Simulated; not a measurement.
# ZrO2 (P2_1/c): Y_Zr, q = +1

How does the lattice of ZrO2 (P2_1/c) respond to Y_Zr at charge +1, and which states lie at the filling edge? The model is a cell of 96 host atoms with 1 Zr taken out and 1 Y put in.

Program: an electronic-structure code. Level of theory: plane-wave PAW DFT, r2SCAN; relaxation and single points of a defect supercell at fixed charge in a uniform background. Results are calculated unless marked as measured.

### 1. The starting structure

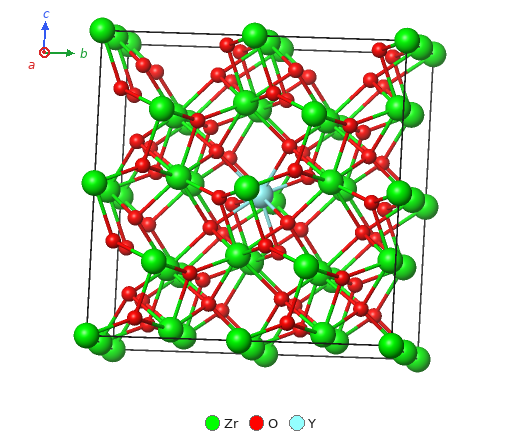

The cell as given, slightly off an axis (zirconium green, oxygen red, yttrium light teal). Bonds to atoms that aren't drawn are left out. Some periodic images of atoms are drawn too.

The cell holds 96 atoms: 31 Zr, 64 O and 1 Y. Its edges and angles: a = 10.304 Å, b = 10.454 Å, c = 10.658 Å, α = 90.0°, β = 99.4°, γ = 90.0°. It derives from ZrO2 (space group P2_1/c). Nearest the centre at fractional (0.638, 0.521, 0.605): Y88 at 0.00 Å, O90 at 2.05 Å, O24 at 2.07 Å, O68 at 2.15 Å, O77 at 2.16 Å, O91 at 2.17 Å, O93 at 2.26 Å, O58 at 2.27 Å. The cell carries charge +1.

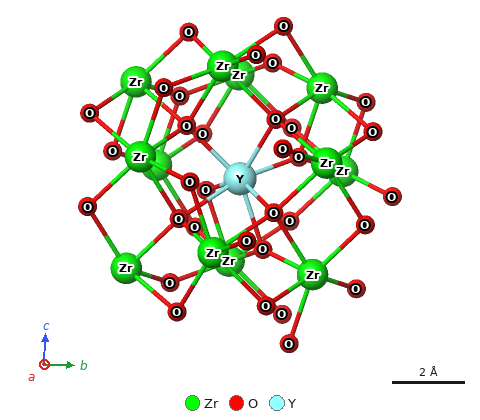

The atoms within 5 Å of the centre.

The host's dielectric constants go in as inputs: principal values (4.99, 5.46, 5.48) for the electrons alone, principal values (17.55, 22.75, 24.92) with the ions, computed on the host (DFPT, PBEsol, on the r2SCAN cell), and a cell off the functional's own equilibrium shifts the ionic part.

The cell's shortest repeat is 10.3 Å.

The total moment is held at 2 μB.

### 2. Geometry, r2SCAN

Each atom starts 0.05 Å or so off its site in a random direction. Forces are taken at one point at (¼, ¼, ¼). The cell holds 1 electron fewer than the neutral one, with a uniform background that keeps it neutral on the whole. The moment is locked at 2 μB to get this spin state; other moments, where tried, are runs of their own.

File qp1_M2.relax/input.yaml:

```yaml
crystal:
  lattice:
    - [5.15224356, 0.0, 0.00176417]
    - [0.0, 5.22701853, 0.0]
    - [-0.87177064, 0.0, 5.25741753]
  atoms:
    - { symbol: Zr, position: [0.7238563, 0.95788826, 0.79024022] }
    - { symbol: Zr, position: [0.7238563, 0.54211174, 0.29024022] }
    - { symbol: Zr, position: [0.2761437, 0.45788826, 0.70975978] }
    - { symbol: Zr, position: [0.2761437, 0.04211174, 0.20975978] }
    - { symbol: O, position: [0.06920479, 0.16631108, 0.84402479] }
    - { symbol: O, position: [0.06920479, 0.33368892, 0.34402479] }
    - { symbol: O, position: [0.55039684, 0.25737204, 0.0220931] }
    - { symbol: O, position: [0.44960316, 0.75737204, 0.4779069] }
    - { symbol: O, position: [0.55039684, 0.24262796, 0.5220931] }
    - { symbol: O, position: [0.44960316, 0.74262796, 0.9779069] }
    - { symbol: O, position: [0.93079521, 0.66631108, 0.65597521] }
    - { symbol: O, position: [0.93079521, 0.83368892, 0.15597521] }
  supercell: [2, 2, 2]
  defects: [{ substitution: { at: 87, symbol: "Y" } }]
total_charge: 1
basis:
  ecutwfc: 500
  xc_grid: 2
hamiltonian:
  xc: r2scan
  pseudopotentials: { kind: paw, paw: { folder: soft_1 } }
kpoints:
  mp_grid: { grid: [1, 1, 1], shift: [0.25, 0.25, 0.25] }
magnetization:
  spin_polarized: true
  initial_magnetization: 2
  spin_locking: { lock_magnetization: hard }
scf:
  occupations: { method: fixed }
  max_iter: 60
output:
  forces: true
  charged_corrections:
    epsilon: [[5.41, 0.0, 0.17], [0.0, 5.46, 0.0], [0.17, 0.0, 5.06]]
    static_epsilon: [[24.57, 0.0, 1.56], [0.0, 22.75, 0.0], [1.56, 0.0, 17.9]]
relax:
  f_tol: 0.02
  max_steps: 80
  random_displacement: { amplitude: 0.05, seed: 7605 }
checkpoint:
  write: "../qp1_M2.relax.run"
  compress: false
  write_wavefunctions: true
  write_every: 100000
```

Launch:

```
dft run input.yaml --threads 4 --pin off --max-ram 15073MiB --backend cpu --events-out ev --progress --plain --runs-dir out
```

Numbers of over 12 decimals in the logs are rounded to 6 here.

The log of the run:

```text
[... repeated set-up lines and file paths are left out, and long positions are rounded to six places ...]
Warning: This run holds its total moment fixed (magnetization.spin_locking.lock_magnetization: hard) and mixes its density by anderson or broyden (scf.mixing.algorithm, typed or taken by auto). [...]
Engine: dft, aarch64-unknown-linux-gnu
Pseudopotentials: kind: paw
Pseudopotential: Zr, paw, valence charge 12, recommended cutoff 500 eV (meta_gga), soft_1/Zr.paw
Pseudopotential: O, paw, valence charge 6, recommended cutoff 500 eV (meta_gga), soft_1/O.paw
Pseudopotential: Y, paw, valence charge 11, recommended cutoff 500 eV (meta_gga), soft_1/Y.paw
Functional definition: r2SCAN
  parameter k0 = 0.174
  parameter k1 = 0.065
  parameter a1 = 4.9479
  exchange = r2scan_x(k0 = k0, k1 = k1, a1 = a1)
  correlation = r2scan_c
Crystal: 96 atoms, lattice volume = 1132.759 Å³
Basis set: ecut = 500 eV, 28759 PW (Γ), exchange–correlation on 160×160×160 points (8 copies of the dense FFT grid, shifted against one another)
Bands: 480, of which v1, the nominal top of the filled ones, is band 383 counted from 1 (382 counted from 0)
Symmetry: 1 space group operations
k-points: 1
Non-local potential: Zr, projectors of the file, l = 0: 3, l = 1: 2, l = 2: 2, l = 3: 1
Non-local potential: O, projectors of the file, l = 0: 2, l = 1: 2, l = 2: 1
Non-local potential: Y, projectors of the file, l = 0: 3, l = 1: 2, l = 2: 2, l = 3: 1
PAW form: soft (Blöchl's): semilocal exchange-correlation on the pseudo side does not see the compensation charge
PAW frozen core: Zr, regenerated for the run's functional (the file was generated under x = pbe(κ = 0.804, μ = 0.219515), c = pbe(β = 0.066725))
PAW frozen core: O, regenerated for the run's functional (the file was generated under x = pbe(κ = 0.804, μ = 0.219515), c = pbe(β = 0.066725))
PAW frozen core: Y, regenerated for the run's functional (the file was generated under x = pbe(κ = 0.804, μ = 0.219515), c = pbe(β = 0.066725))
PAW one-centre angular grid: Zr, 590 points (default); XC on 160 Gauss nodes
PAW one-centre angular grid: O, 302 points (default); XC on 160 Gauss nodes
PAW one-centre angular grid: Y, 590 points (default); XC on 160 Gauss nodes
Initial density: superposition of atomic densities (chi_scale 0.1, normalization cell, long waves kept (reshape's long-wave potential 0.05 eV rms))
Starting moments: Σ|m| = 2 μB on 96 of 96 sites
Initial wavefunctions: pseudopotential atomic-orbital guess
Functional: x = r2scan, c = r2scan; τ floored in thin density (d = 2e-4 eV/Å³)
SCF iter   1: F=—  HF=-170491.035852 eV  |F-HF|=—  |Δ(HF+E_count)|=         —  Δρ=3.28e-2 (↑3.19e-2 ↓3.28e-2)  dr2=4.89e1  dr2_τ=2.14e0  dr2_m=2.70e-1  M=2.000 μB ∫|m|=2.114 μB  β_m=1.20  ethr=3.10e-3  ⟨swp⟩=5.0  Hψ=2628  notcnv=0  defer=188
preconditioner: auto → Resta (q_TF=auto, 2.556 Å⁻¹)  ε∞=3.7  [insulator: Δε(μ)=0.146 eV  Ē_g=17.796 eV  n_scr=316 (ndim 8)  ℏωp=29.2 eV  f_vac=0.000  ε∞_Penn≈3.7]
spin=Collinear: Resta preconditioning applied to the charge; magnetization (m = ρ↑ − ρ↓) channel mixes plain (no charge-response kernel on spin).
SCF iter   2: F=—  HF=-170490.123233 eV  |F-HF|=—  |Δ(HF+E_count)|=   9.13e-1  Δρ=2.19e-2 (↑2.19e-2 ↓2.18e-2)  dr2=2.02e1  dr2_τ=2.85e-1  dr2_m=2.60e-2  M=2.000 μB ∫|m|=2.450 μB  β_m=1.20  ethr=3.10e-3  ⟨swp⟩=2.0  Hψ=1430  notcnv=0  defer=188  κ⁻¹=1.0e0(r=1)
SCF iter   3: F=—  HF=-170492.873740 eV  |F-HF|=—  |Δ(HF+E_count)|=    2.75e0  Δρ=1.39e-2 (↑1.34e-2 ↓1.39e-2)  dr2=6.64e0  dr2_τ=9.50e-2  dr2_m=2.36e-2  M=2.000 μB ∫|m|=2.573 μB  β_m=1.20  ethr=2.63e-3  ⟨swp⟩=3.0  Hψ=1483  notcnv=0  defer=189  κ⁻¹=1.2e-1(r=2)
SCF iter   4: F=—  HF=-170493.383391 eV  |F-HF|=—  |Δ(HF+E_count)|=   5.10e-1  Δρ=8.53e-3 (↑6.59e-3 ↓8.53e-3)  dr2=1.87e0  dr2_τ=4.17e-2  dr2_m=1.14e-1  M=2.000 μB ∫|m|=2.581 μB  β_m=1.20  ethr=8.67e-4  ⟨swp⟩=2.5  Hψ=1331  notcnv=0  defer=190  κ⁻¹=8.7e-2(r=3)
SCF iter   5: F=—  HF=-170493.470079 eV  |F-HF|=—  |Δ(HF+E_count)|=   8.67e-2  Δρ=4.12e-3 (↑3.45e-3 ↓4.12e-3)  dr2=5.90e-1  dr2_τ=8.64e-3  dr2_m=8.26e-3  M=2.000 μB ∫|m|=2.583 μB  β_m=1.20  ethr=2.45e-4  ⟨swp⟩=2.0  Hψ=1303  notcnv=0  defer=190  κ⁻¹=1.7e-2(r=4)
SCF iter   6: F=—  HF=-170493.488219 eV  |F-HF|=—  |Δ(HF+E_count)|=   1.81e-2  Δρ=5.50e-3 (↑1.58e-3 ↓5.50e-3)  dr2=6.56e-1  dr2_τ=1.06e-2  dr2_m=7.08e-2  M=2.000 μB ∫|m|=2.583 μB  β_m=1.20  ethr=7.70e-5  ⟨swp⟩=2.5  Hψ=1175  notcnv=0  defer=190  κ⁻¹=5.7e-3(r=5)
SCF iter   7: F=—  HF=-170493.477726 eV  |F-HF|=—  |Δ(HF+E_count)|=   1.05e-2  Δρ=2.00e-3 (↑1.43e-3 ↓2.00e-3)  dr2=8.90e-2  dr2_τ=2.24e-3  dr2_m=7.59e-3  M=2.000 μB ∫|m|=2.565 μB  β_m=1.20  ethr=7.70e-5  ⟨swp⟩=2.0  Hψ=778  notcnv=0  defer=190  κ⁻¹=3.6e-3(r=6)
SCF iter   8: F=—  HF=-170493.488165 eV  |F-HF|=—  |Δ(HF+E_count)|=   1.04e-2  Δρ=1.33e-3 (↑1.09e-3 ↓1.33e-3)  dr2=4.50e-2  dr2_τ=9.14e-4  dr2_m=1.82e-3  M=2.000 μB ∫|m|=2.567 μB  β_m=1.20  ethr=1.16e-5  ⟨swp⟩=2.5  Hψ=1113  notcnv=0  defer=190  κ⁻¹=8.1e-4(r=7)
SCF iter   9: F=—  HF=-170493.497990 eV  |F-HF|=—  |Δ(HF+E_count)|=   9.83e-3  Δρ=7.59e-4 (↑6.00e-4 ↓7.59e-4)  dr2=1.36e-2  dr2_τ=3.04e-4  dr2_m=7.13e-4  M=2.000 μB ∫|m|=2.563 μB  β_m=1.20  ethr=5.87e-6  ⟨swp⟩=2.0  Hψ=1230  notcnv=0  defer=190  κ⁻¹=4.7e-4(r=8)
SCF iter  10: F=—  HF=-170493.502439 eV  |F-HF|=—  |Δ(HF+E_count)|=   4.45e-3  Δρ=3.87e-4 (↑2.78e-4 ↓3.87e-4)  dr2=3.34e-3  dr2_τ=7.13e-5  dr2_m=1.70e-4  M=2.000 μB ∫|m|=2.559 μB  β_m=1.20  ethr=1.77e-6  ⟨swp⟩=2.5  Hψ=1322  notcnv=0  defer=190  κ⁻¹=2.3e-4(r=8)
SCF iter  11: F=—  HF=-170493.501423 eV  |F-HF|=—  |Δ(HF+E_count)|=   1.02e-3  Δρ=2.08e-4 (↑1.50e-4 ↓2.08e-4)  dr2=9.76e-4  dr2_τ=2.37e-5  dr2_m=5.65e-5  M=2.000 μB ∫|m|=2.558 μB  β_m=1.20  ethr=4.36e-7  ⟨swp⟩=2.5  Hψ=1475  notcnv=0  defer=187  κ⁻¹=1.4e-4(r=8)
SCF iter  12: F=—  HF=-170493.501569 eV  |F-HF|=—  |Δ(HF+E_count)|=   1.47e-4  Δρ=1.08e-4 (↑1.01e-4 ↓1.08e-4)  dr2=3.21e-4  dr2_τ=7.65e-6  dr2_m=7.86e-6  M=2.000 μB ∫|m|=2.557 μB  β_m=1.20  ethr=1.27e-7  ⟨swp⟩=2.0  Hψ=972  notcnv=0  defer=187  κ⁻¹=9.2e-5(r=8)
SCF iter  13: F=—  HF=-170493.501676 eV  |F-HF|=—  |Δ(HF+E_count)|=   1.07e-4  Δρ=6.30e-5 (↑5.68e-5 ↓6.30e-5)  dr2=1.05e-4  dr2_τ=2.75e-6  dr2_m=3.50e-6  M=2.000 μB ∫|m|=2.557 μB  β_m=1.20  ethr=4.19e-8  ⟨swp⟩=2.0  Hψ=1286  notcnv=0  defer=187  κ⁻¹=3.3e-5(r=8)
SCF iter  14: F=—  HF=-170493.501725 eV  |F-HF|=—  |Δ(HF+E_count)|=   4.88e-5  Δρ=3.18e-5 (↑2.47e-5 ↓3.18e-5)  dr2=2.38e-5  dr2_τ=6.31e-7  dr2_m=1.19e-6  M=2.000 μB ∫|m|=2.556 μB  β_m=1.20  ethr=1.37e-8  ⟨swp⟩=2.0  Hψ=1290  notcnv=0  defer=188  κ⁻¹=2.1e-5(r=8)
[...]
[... the SCF cycles and remarks between the steps are left out from here to the last step ...]
relax step   2: F+E_penalty+E_count = -170495.45503755 eV  Δ(F+E_penalty+E_count) = -1.953e0 eV  max|allowed force component| = 8.022e-1 eV/Å  Δτ_max = 0.1389 Å  (10 SCF iters, dr2 threshold 1.00e-4 eV, accepted)
relax step   3: F+E_penalty+E_count = -170496.16088744 eV  Δ(F+E_penalty+E_count) = -7.058e-1 eV  max|allowed force component| = 1.287e-1 eV/Å  Δτ_max = 0.0744 Å  (10 SCF iters, dr2 threshold 4.02e-5 eV, accepted)
relax step   4: F+E_penalty+E_count = -170496.17406807 eV  Δ(F+E_penalty+E_count) = -1.318e-2 eV  max|allowed force component| = 7.835e-2 eV/Å  Δτ_max = 0.0162 Å  (10 SCF iters, dr2 threshold 1.03e-6 eV, accepted)
relax step   5: F+E_penalty+E_count = -170496.17584003 eV  Δ(F+E_penalty+E_count) = -1.772e-3 eV  max|allowed force component| = 4.120e-2 eV/Å  Δτ_max = 0.0099 Å  (10 SCF iters, accepted)
relax step   6: F+E_penalty+E_count = -170496.17624701 eV  Δ(F+E_penalty+E_count) = -4.070e-4 eV  max|allowed force component| = 8.039e-3 eV/Å  Δτ_max = 0.0066 Å  (8 SCF iters, dr2 threshold 4.70e-7 eV, accepted)
iter 1 solved again at ethr=6.72e-12 eV; its pass at ethr=3.10e-3 eV (dr2=5.15e-8 eV) is discarded
SCF iter   1: F=—  HF=-170496.176247 eV  |F-HF|=—  |Δ(HF+E_count)|=         —  Δρ=1.51e-6 (↑1.27e-6 ↓1.51e-6)  dr2=5.14e-8  dr2_τ=1.40e-9  dr2_m=1.55e-9  M=2.000 μB ∫|m|=2.632 μB  β_m=1.20  ethr=6.72e-12  ⟨swp⟩=1.0  Hψ=2326  notcnv=0  defer=182
SCF iter   2: F=-170496.176247 eV  HF=-170496.176247 eV  |F-HF|=2.36e-8  |Δ(HF+E_count)|=   1.69e-8  Δρ=9.77e-7 (↑9.77e-7 ↓9.54e-7)  dr2=2.44e-8  dr2_τ=6.31e-10  dr2_m=1.16e-10  M=2.000 μB ∫|m|=2.632 μB  ethr=6.71e-12  ⟨swp⟩=1.5  Hψ=2040  notcnv=0
SCF 7 converged in 2 iterations: F = -170496.176247 eV  dr2 = 2.44e-8
relax step   7: F+E_penalty+E_count = -170496.17624702 eV  Δ(F+E_penalty+E_count) = -1.193e-8 eV  max|allowed force component| = 8.026e-3 eV/Å  Δτ_max = 0.0000 Å  (2 SCF iters, accepted)
NSCF: frozen V_eff on 1 k-points
the band table was solved once a step of the walk had ended and its energy, with any forces and stress, was formed, with the checks that follow a solve (4008 applications of the Hamiltonian). They found nothing against the state; [...]
iter 1 solved again at ethr=3.19e-12 eV; its pass at ethr=3.10e-3 eV (dr2=2.44e-8 eV) is discarded
SCF iter   1: F=—  HF=-170496.176247 eV  |F-HF|=—  |Δ(HF+E_count)|=         —  Δρ=9.76e-7 (↑9.76e-7 ↓9.53e-7)  dr2=2.43e-8  dr2_τ=6.31e-10  dr2_m=1.12e-10  M=2.000 μB ∫|m|=2.632 μB  β_m=1.20  ethr=3.19e-12  ⟨swp⟩=2.5  Hψ=3389  notcnv=0
SCF iter   2: F=-170496.176247 eV  HF=-170496.176247 eV  |F-HF|=1.47e-8  |Δ(HF+E_count)|=   1.07e-8  Δρ=7.38e-7 (↑7.27e-7 ↓7.38e-7)  dr2=1.51e-8  dr2_τ=3.41e-10  dr2_m=3.76e-11  M=2.000 μB ∫|m|=2.632 μB  ethr=3.18e-12  ⟨swp⟩=2.0  Hψ=1608  notcnv=0
SCF 8 converged in 2 iterations: F = -170496.176247 eV  dr2 = 1.51e-8
NSCF: frozen V_eff on 1 k-points
the band table was solved once a step of the walk had ended and its energy, with any forces and stress, was formed, with the checks that follow a solve (2670 applications of the Hamiltonian). They found nothing against the state; [...]
SCF converged after 2 iterations
Stability not checked: this state was not tested for a lower state beside it, because the mixer in use, unlike msr1, does not test its closes by its own steps (another_mixer; see scf.mixing.algorithm and scf.lower_state_search)
Magnetization: 2.0000 μB (384.0000 up, 382.0000 down)
Absolute magnetization: 2.6325 μB (∫|ρ↑−ρ↓|, with the PAW one-centre terms)
Spin contamination: 0.0074 ħ² per cell (⟨S²⟩ above its minimum at these occupations)
Per-site moments (μB) at R_I (Å): [(-0.00433782, 0.848229), (-0.0030459, 0.849121), (-0.00316214, 0.849611), [... 93 left out ...]
Free energy (F): -170496.176247 eV
Harris-Foulkes:  -170496.176247 eV  (|F-HF|=1.47e-8)
Internal energy: -170496.176247 eV  (E = F + TS)
E sigma→0 (E₀):  -170496.176247 eV
Fermi energy:    9.796288 (↑ 9.758086, ↓ 9.796288) eV
--- Per-component energies (eV) ---
  E_band       = -3630.252781
  E_kinetic    = 21026.449671
  E_local      = -39820.455651  (includes V_loc(G=0)·N_el)
  E_nonlocal   = 5548.814157
  E_hartree    = 13892.988759
  E_xc         = -9402.703696
  E_vxc        = -13130.047001  (∫ρ·V_xc dr)
  E_paw        = -105766.479769  (= ΣΔE_a)
  E_vpaw       = -5842.538432  (= ΣTr[D̂ρ^β])
  E_aug_tail   = 0.016997  (compensation charges beyond the density's cutoff)
  E_vtau       = 801.529495  (kinetic-family band-sum trace: ∫τ·v_τ [+ j·A + Jᵃ·Aᵃ] dr)
  E_ewald      = -55967.501534
  E_core_change = -7.305181  (= ΣΔE_core)
  E_smearing   = -0.000000  (= −TS)
  E_closure    = 0.000000  (closes the sum)
  E_deformation_potential = 20.144988  (in the stress; not in F)
  Σ components = -170496.176247   (vs F -170496.176247, Δ=0.00e0)
--- Forces (eV/Å), atoms counted from 1 ---
  atom   1  Zr    -0.00801382    -0.00045479    -0.00276205
  atom   2  Zr    -0.00177086    -0.00037319    -0.00270732
  [... 21 atoms left out ...]
  atom  24  O      0.00092271    -0.00135650     0.00071810
  [... 33 atoms left out ...]
  atom  58  O     -0.00275412    -0.00106843    -0.00246394
  [... 9 atoms left out ...]
  atom  68  O     -0.00361819    -0.00094816     0.00095720
  [... 8 atoms left out ...]
  atom  77  O     -0.00345473     0.00133662     0.00044009
  [... 9 atoms left out ...]
  atom  87  Zr     0.00152679    -0.00056636     0.00121800
  atom  88  Y     -0.00603058     0.00516886     0.00492071
  [... 1 atom left out ...]
  atom  90  O      0.00113100     0.00066894    -0.00024782
  atom  91  O     -0.00256853    -0.00064498    -0.00263700
  [... 1 atom left out ...]
  atom  93  O     -0.00146552     0.00116739     0.00013600
  [... 3 atoms left out ...]
  max |Σ_I F_I| component: 8.30e-4 eV/Å
--- Charged-cell corrections in eV (Makov–Payne, q = +1.000 e, ε = [[24.570, 0.000, 1.560], [0.000, 22.750, 0.000], [1.560, 0.000, 17.900]]) ---
  F (periodic)     = -170496.176247  (uncorrected; the corrections below are reported, never added to it)
  E_corr1          = +0.090423  (monopole, q²α_M/2ε̄L, of the cell on which ε is isotropic)
  F Makov-Payne    = -170496.085824  (F + E_corr1; no measured alignment; for a localised charge, not one spread in a band: unchecked)
  no potential alignment in this run, which stands beside a crystal: run the host's input off dft write-host-input, and read the two finished runs by dft place-levels (neither reads a slab, a wire or a sheet, whose cell leaves a vacuum)
--- Band table (eV) ---
  k-point 0 ↑: bands = ["-39.0183", "-39.0083", "-39.0054", "-39.0010", [... 472 left out ...] "17.5347", "17.5687", "17.6065", "17.6294"]
  k-point 0 ↓: bands = ["-39.0238", "-39.0136", "-39.0105", "-39.0062", [... 472 left out ...] "17.5408", "17.5749", "17.6149", "17.6361"]
--- Relaxed structure (7 steps of the walk, 7 accepted, 0 SCFs on fresh bases) ---
  F+E_penalty+E_count = -170496.17624702 eV   max|allowed force component| = 8.026e-3 eV/Å
  atoms:
    - { symbol: Zr, position: [0.359464, 0.478801, 0.394389] }
    - { symbol: Zr, position: [0.362177, 0.270849, 0.145438] }
    [... 21 atoms left out ...]
    - { symbol: O, position: [0.454525, 0.412391, 0.573161] }
    [... 33 atoms left out ...]
    - { symbol: O, position: [0.731349, 0.365125, 0.486896] }
    [... 9 atoms left out ...]
    - { symbol: O, position: [0.732693, 0.370959, 0.746506] }
    [... 8 atoms left out ...]
    - { symbol: O, position: [0.528524, 0.586459, 0.412785] }
    [... 9 atoms left out ...]
    - { symbol: Zr, position: [0.638564, 0.730307, 0.854633] }
    - { symbol: Y, position: [0.639342, 0.516689, 0.605378] }
    [... 1 atom left out ...]
    - { symbol: O, position: [0.532649, 0.675712, 0.675049] }
    - { symbol: O, position: [0.780691, 0.632631, 0.504676] }
    [... 1 atom left out ...]
    - { symbol: O, position: [0.780698, 0.625026, 0.765946] }
    [... 3 atoms left out ...]
```

Run time: 13 min. Hardware: 4 threads of Arm Neoverse V2, shared host; peak memory 7.7 GiB; 51 min of CPU time.

Relaxation path:

```
step  energy less that of the first step (eV)  largest force component (eV/Å)
   1                                   0.0000                          2.7753
   2                                  -1.9533                          0.8022
   3                                  -2.6592                          0.1287
   4                                  -2.6723                          0.0783
   5                                  -2.6741                          0.0412
   6                                  -2.6745                          0.0080
   7                                  -2.6745                          0.0080
```

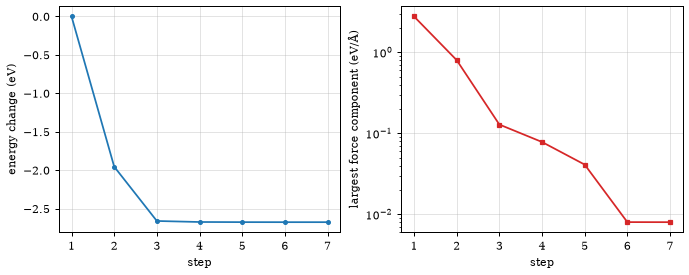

Energy and largest force along the relaxation.

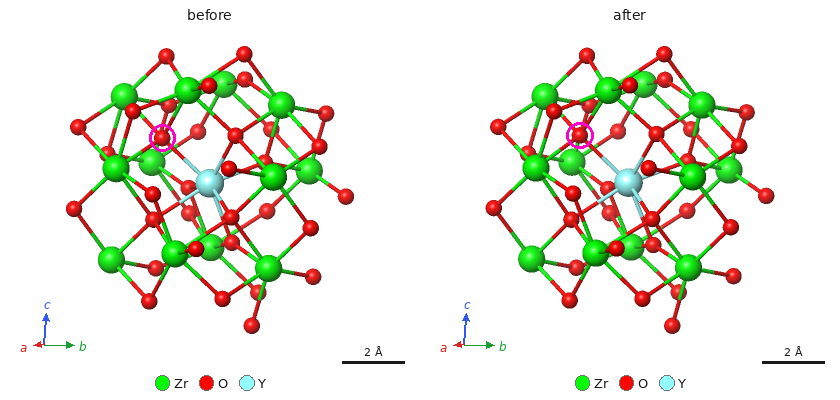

Before and after: the atoms that start within 5 Å of the centre. O68, which moves most, is ringed if it is among them.

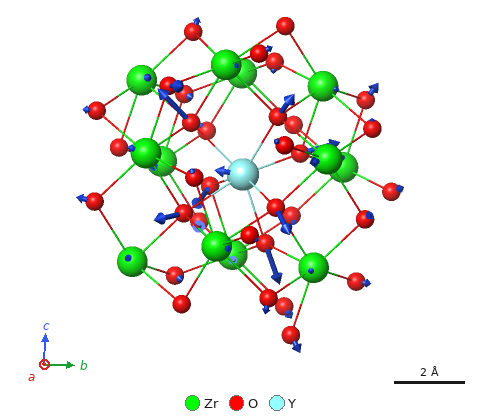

Displacements in the relaxation from the typed sites near the centre, exaggerated; the longest in the cell stands for 0.13 Å.

The atoms that moved most (Å, from the sites as typed, ahead of the random displacement):

```
atom      dx      dy      dz  length
 O68   0.066  -0.080   0.079   0.131
 O24  -0.106  -0.046  -0.051   0.126
 O77  -0.048   0.035  -0.097   0.114
 O91   0.066   0.042  -0.067   0.103
 O90  -0.027   0.093   0.032   0.102
 O58   0.069  -0.064  -0.022   0.097
 O93   0.046   0.039   0.051   0.079
 O71   0.065   0.036  -0.003   0.075
```

The largest force component ends at 0.0080 eV/Å, within the tolerance of 0.02 eV/Å. The energy fell by 2.67 eV, counted from the randomly displaced start.

Neighbours of Y88 at the end:

```
atom  distance (Å)
 O24         2.173
 O90         2.189
 O68         2.244
 O91         2.292
 O77         2.299
 O58         2.323
 O93         2.349
 Zr1         3.378
```

(Continued in part 2 of 2.)

[Logs are printed without paths, hosts, clocks, repeated set-up lines and the standing remarks that a program may print on its own settings, such as how far it seeks lower states.]

[Hosts, paths, dates, database ids (printed as entryN), source tags and the programs' standing remarks are cut or masked in the printed files.]

[A defect's name tells the site on which it was built; relaxed atoms can leave that site.]

[For some hosts the program warned that the k-mesh of the response run may be too coarse for force constants and the static dielectric constant; such warnings are not shown here.]
